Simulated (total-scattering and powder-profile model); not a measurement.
# When intensities mislead: texture in ScGa₃

ScGa₃, cubic, space group Pm3̄m (No. 221); a = 4.095 Å. The lines were simulated for Cu Kα₁ and Kα₂ radiation, once for crystallites that point in all directions alike and once for a sample with a preferred orientation. Lines that stand closer than their width are drawn as one, and each pattern is scaled to its own strongest.

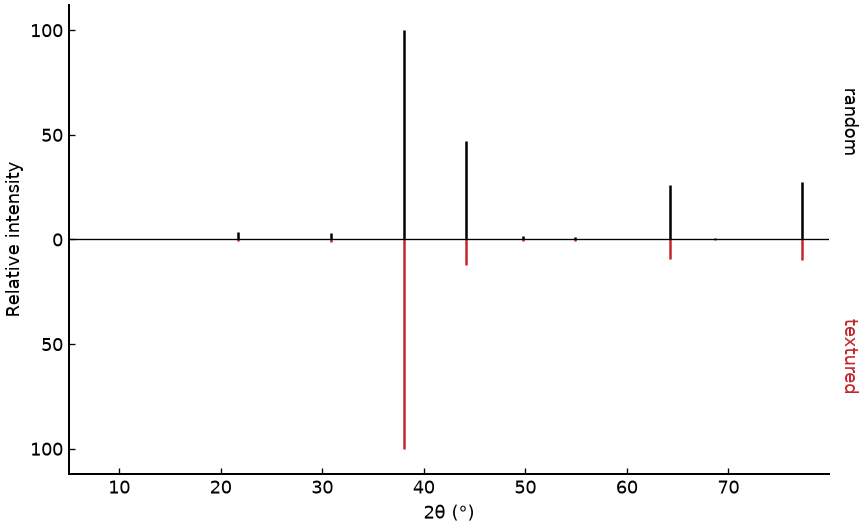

The clearest sign is the peak at 44.2°, (200): 47 % of the strongest in the random powder, 12 % in the textured one. The texture follows the March–Dollase function with parameter 0.5, under 1: crystallites lie mostly with (111) planes parallel to the sample's surface, as plates do, and reflections of planes near to them gain. All lines stay in place. Only the intensities mislead, for instance when they are used to find atomic positions or phase fractions.
